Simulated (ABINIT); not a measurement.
# BN (P6_3mc): G0W0 in ABINIT against the exchange cutoff, part 2 of 2

Aim: move the exchange cutoff of a G0W0 run on BN (P6_3mc) over a wide range.

ABINIT 10.8.3; PBEsol and many-body steps on it, plane waves. Known limits of the many-body steps: not at the basis limit; coarse k mesh.

So far. Step 2 (Screening, 3×3×2 mesh, 17 bands, screening to 106.1 eV): Local fields lower ε∞ by 4 %. On a Γ-centred mesh this coarse the value itself is usually too large, while a short band sum pulls it down.

The database entry behind the starting cell has ideal inner coordinates that were not refined, so it need not match the best structure at ambient conditions.

## Step 5: 14.4 Ha

Level of this step: G0W0 on PBEsol, plane waves, norm-conserving pseudopotentials (ABINIT).

The self-energy is evaluated for the states that the input lists, and the levels follow from it, in one-shot runs by the linearised quasiparticle equation.

run.abi reads:

```
acell 3*1.0 Angstrom
rprim 
  2.536000000002 -0.000000000000 0.000000000000
  -1.268000000000 2.196240423999 0.000000000000
  0.000000000000 0.000000000000 4.199000000000
ntypat 2
znucl 5 7
natom 4
typat 1 1 2 2
xred 
  0.666666666667 0.333333333333 0.000000000000
  0.333333333333 0.666666666667 0.500000000000
  0.666666666667 0.333333333333 0.375000000000
  0.333333333333 0.666666666667 0.875000000000
pp_dirpath "pseudos"
pseudos "B.upf, N.upf"
ecut 36
ngkpt 3 3 2
nshiftk 1
shiftk 0 0 0
kptopt 1
chksymbreak 0
istwfk *1
occopt 1
irdwfk 1
optdriver 4
nband 17
gwcalctyp 0
ecutsigx 14.4
symsigma 1
nkptgw 2
kptgw 
  0.0000000000 0.0000000000 0.0000000000
  0.3333333333 0.3333333333 0.0000000000
bdgw 
  7 10
  7 11
ecuteps 3.9
irdscr 1
ppmodel 1
indata_prefix "in"
outdata_prefix "out"
tmpdata_prefix "tmp"
```

Run with:

```console
OMP_NUM_THREADS=1 mpirun -n 4 abinit run.abi > log
```

What it wrote:

```text
.Version 10.8.3 of ABINIT. v10.8.2 released Aug 2026.

 Symmetries : space group P6_3 m c (#186); Bravais hP (primitive hexag.)
[... echo of the input left out ...]
== DATASET  1 ==================================================================
-   mpi_nproc: 4, omp_nthreads: 1 (-1 if OMP is not activated)

--- !DatasetInfo
iteration_state: {dtset: 1, }
dimensions: {natom: 4, nkpt: 6, mband: 17, nsppol: 1, nspinor: 1, nspden: 1, mpw: 1677, }
cutoff_energies: {ecut:  36.0, pawecutdg:  -1.0, }
[...]
Band     E0 <VxcDFT>   SigX SigC(E0)      Z dSigC/dE  Sig(E)    E-E0       E
[...]
10  22.069 -15.753  -7.465  -4.228   0.829  -0.207 -12.388   3.365  25.434
       11  22.069 -15.753  -7.465  -4.228   0.829  -0.207 -12.388   3.365  25.434

== END DATASET(S) ==============================================================
================================================================================

 -outvars: echo values of variables after computation  --------
           etotal      0.0000000000E+00
            nband          17
             nkpt           6
          spgroup         186
 [... the other variables as echoed above ...]

 Calculation completed.
```

Elapsed: 3 s, on 4 MPI ranks of Arm Neoverse N1, shared host; peak memory 0.08 GiB; 12 s of CPU time.

Numbers from this step:

```
G0W0 gap on the points computed              : 6.875 eV
starting gap on the mesh                     : 5.041 eV
k of the valence top                         : 0, 0, 0
k of the conduction bottom                   : 0.3333, 0.3333, 0
least direct G0W0 gap on the computed points : 10.90 eV
```

The gap on the mesh goes from 5.04 eV to 6.88 eV, a correction of +1.83 eV.

## Step 6: 25.2 Ha

Edit run.abi of step 5 so:

```diff
@@ -28,3 +28,3 @@
 gwcalctyp 0
-ecutsigx 14.4
+ecutsigx 25.2
 symsigma 1
```

What it wrote:

```text
.Version 10.8.3 of ABINIT. v10.8.2 released Aug 2026.

 Symmetries : space group P6_3 m c (#186); Bravais hP (primitive hexag.)
[... echo of the input left out ...]
== DATASET  1 ==================================================================
-   mpi_nproc: 4, omp_nthreads: 1 (-1 if OMP is not activated)

--- !DatasetInfo
iteration_state: {dtset: 1, }
dimensions: {natom: 4, nkpt: 6, mband: 17, nsppol: 1, nspinor: 1, nspden: 1, mpw: 1677, }
cutoff_energies: {ecut:  36.0, pawecutdg:  -1.0, }
[...]
Band     E0 <VxcDFT>   SigX SigC(E0)      Z dSigC/dE  Sig(E)    E-E0       E
[...]
10  22.069 -15.753  -7.519  -4.228   0.829  -0.207 -12.432   3.320  25.389
       11  22.069 -15.753  -7.519  -4.228   0.829  -0.207 -12.432   3.321  25.390

== END DATASET(S) ==============================================================
================================================================================

 -outvars: echo values of variables after computation  --------
           etotal      0.0000000000E+00
            nband          17
             nkpt           6
          spgroup         186
 [... the other variables as echoed above ...]

 Calculation completed.
```

It took 3 s on 4 MPI ranks; peak memory 0.08 GiB; 12 s of CPU time.

This step gave:

- G0W0 gap on the points computed: 6.932 eV
- starting gap on the mesh: 5.041 eV
- k of the valence top: 0, 0, 0
- k of the conduction bottom: 0.3333, 0.3333, 0
- least direct G0W0 gap on the computed points: 10.96 eV

Against the run before, the gap moves by +0.057 eV.

## Step 7: 36 Ha

Edit run.abi of step 6 so:

```diff
@@ -28,3 +28,3 @@
 gwcalctyp 0
-ecutsigx 25.2
+ecutsigx 36
 symsigma 1
```

What it wrote:

```text
.Version 10.8.3 of ABINIT. v10.8.2 released Aug 2026.

 Symmetries : space group P6_3 m c (#186); Bravais hP (primitive hexag.)
[... echo of the input left out ...]
== DATASET  1 ==================================================================
-   mpi_nproc: 4, omp_nthreads: 1 (-1 if OMP is not activated)

--- !DatasetInfo
iteration_state: {dtset: 1, }
dimensions: {natom: 4, nkpt: 6, mband: 17, nsppol: 1, nspinor: 1, nspden: 1, mpw: 1677, }
cutoff_energies: {ecut:  36.0, pawecutdg:  -1.0, }
[...]
Band     E0 <VxcDFT>   SigX SigC(E0)      Z dSigC/dE  Sig(E)    E-E0       E
[...]
10  22.069 -15.753  -7.525  -4.228   0.829  -0.207 -12.437   3.315  25.384
       11  22.069 -15.753  -7.525  -4.228   0.829  -0.207 -12.437   3.316  25.385

== END DATASET(S) ==============================================================
================================================================================

 -outvars: echo values of variables after computation  --------
           etotal      0.0000000000E+00
            nband          17
             nkpt           6
          spgroup         186
 [... the other variables as echoed above ...]

 Calculation completed.
```

Run time: 3.1 s. Hardware: 4 MPI ranks; peak memory 0.24 GiB; 12 s of CPU time.

Numbers from this step:

- G0W0 gap on the points computed: 6.938 eV
- starting gap on the mesh: 5.041 eV
- k of the valence top: 0, 0, 0
- k of the conduction bottom: 0.3333, 0.3333, 0
- least direct G0W0 gap on the computed points: 10.97 eV

Against the run before, the gap moves by +0.006 eV.

## Step 8: Side by side

Times are wall times on 4 MPI ranks of Arm Neoverse N1, shared host, good to a factor of about two. A run's time includes the screening step that it read.

| run | mesh | bands | screening cutoff (eV) | DFT gap (eV) | gap on the mesh (eV) | direct (eV) | ε∞ used | time |
| --- | --- | --- | --- | --- | --- | --- | --- | --- |
| 3.6 Ha | 3×3×2 | 17 | 106.1 | 5.041 | 5.561 | 9.788 | 5.11 | 6 s |
| 7.2 Ha | 3×3×2 | 17 | 106.1 | 5.041 | 6.586 | 10.619 | 5.11 | 6 s |
| 14.4 Ha | 3×3×2 | 17 | 106.1 | 5.041 | 6.875 | 10.902 | 5.11 | 6.1 s |
| 25.2 Ha | 3×3×2 | 17 | 106.1 | 5.041 | 6.932 | 10.960 | 5.11 | 6.2 s |
| 36 Ha | 3×3×2 | 17 | 106.1 | 5.041 | 6.938 | 10.967 | 5.11 | 6.2 s |

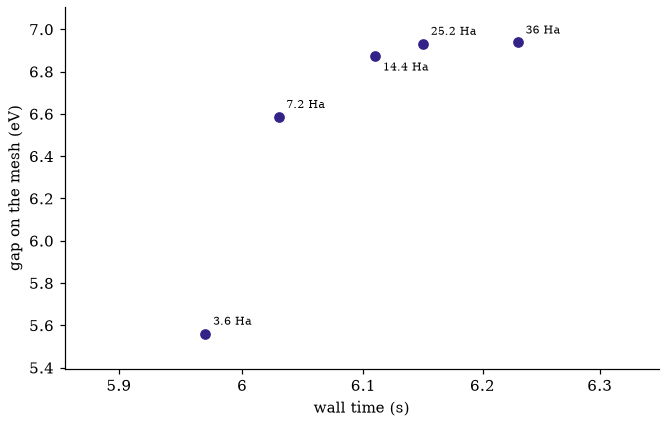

Result against wall time.

## Step 9: Outcome

| Property | Result |
| --- | --- |
| 3.6 Ha | 5.561 eV |
| 7.2 Ha | 6.586 eV |
| 14.4 Ha | 6.875 eV |
| 25.2 Ha | 6.932 eV |
| 36 Ha | 6.938 eV |
| known limits | not at the basis limit; coarse k mesh |

**Reading.** The setting moved: exchange cutoff. From 3.6 Ha to 36 Ha the gap moves by +1.38 eV. It holds to 0.03 eV from 25.2 Ha on. Bands and screening cutoff are coupled, so a series along one setting does not show full convergence. Below the screening cutoff the correlation part is cut too. Bands and cutoff are finite, so the gap is not at the basis limit. The miss can reach some tenths of an eV and take either sign; the mesh is an error of its own. In the G0W0 runs levels were corrected at 2 k points alone, so a gap called «on the mesh» is the least over those, and an edge elsewhere would be missed. The 3×3×2 mesh is coarse for this cell, which bears on the long-range parts of exchange and screening.

[Paths, hosts, dates, memory and timing lines, banners, echoed tables and standing remarks are left out of the program output.]

[Logs are printed without paths, hosts, clocks, repeated set-up lines and the standing remarks that a program may print on its own settings, such as how far it seeks lower states.]

[Runs of the session that timed out or met a known fault of the program may be left out.]

[Hosts, paths, dates, database ids (printed as entryN), source tags and the programs' standing remarks are cut or masked in the printed files.]

[G0W0 gaps are taken among the corrected bands and points alone; a level outside them can change the order at an edge.]

[Where the unnamed code stands beside ABINIT at settings called matched, ABINIT's density can come from a denser mesh and the files from another edition; pairs whose starting gaps differed by over 0.03 eV were left out, so agreement reads better than it is.]
